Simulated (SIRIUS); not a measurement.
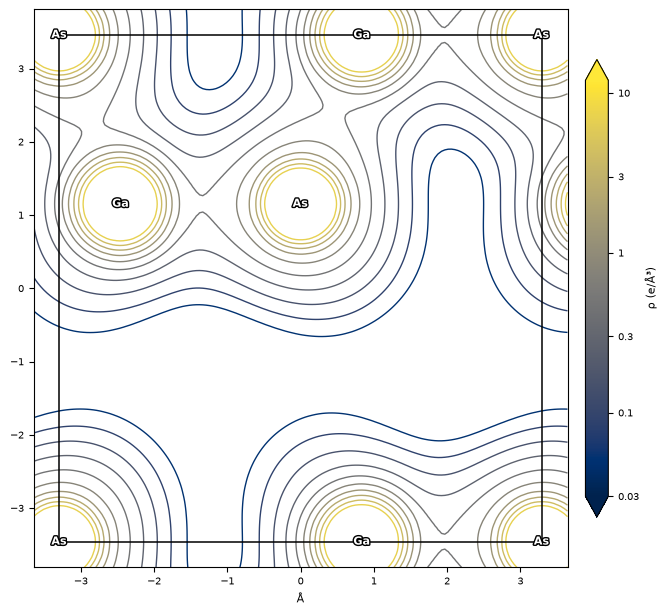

*GaAs. Total electron density on the (110) plane of the conventional cell.*

Space group P6₃mc; a structure from a database of computed crystals, not necessarily the ambient phase.

Theory: SIRIUS 7.12.0, Kohn-Sham DFT of a periodic cell, PBEsol, all-electron FP-LAPW.

Question: What do the fields say about this system?

Answer: Atoms in the plane: As and Ga.
Ga–As (2.45 Å): ρ at the midpoint is about 0.49 e/Å³.
Between the atoms the lowest density in this plane is 0.01 e/Å³.

Question: Metal or insulator at this level of theory?

Answer: It is gapped, with a Kohn–Sham gap of 0.40 eV on the k-point mesh (the band edges may lie off the mesh, which would make the gap smaller).

Timing: a run of the PBEsol single point behind this (4 atoms in its input) took 4 min on one thread of Intel Xeon Platinum 8259CL (Skylake/Cascade Lake). The host was shared with other jobs, which can slow a run.
